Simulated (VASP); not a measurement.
# Electronic density of states of MoSi₂

MoSi₂, tetragonal, space group I4/mmm (No. 139); a = 3.217 Å and c = 7.874 Å. A PBE calculation by VASP (a plane-wave cutoff of 450 eV and 20 × 20 × 20 k-points). The cell was relaxed with PBE. Zero is the Fermi level.

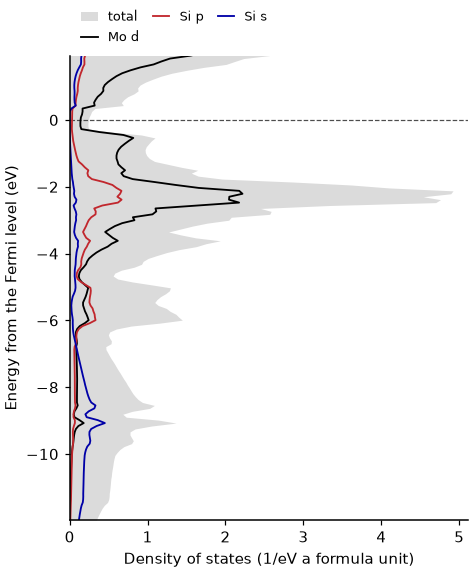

The density of states at the Fermi level is 0.24 per eV and formula unit; within 0.3 eV of it the states are mostly Mo d (about 60 %). The Fermi level lies in a dip, since the 2 eV below it average 1.2. Shares are parts of the total, and like the curves by orbital they count only what lies inside spheres round the atoms. The run leaves out spin–orbit coupling, which splits some of these states by up to a few tenths of an eV. MoSi₂ is reported in other crystal structures too.

Run time: 2.5 min on 2 MPI ranks of Intel Xeon 6975P-C (Granite Rapids), shared host (VASP, SCF and DOS, PBE, Si2Mo, 3 atoms, k-mesh 20×20×20, cutoff 450 eV).
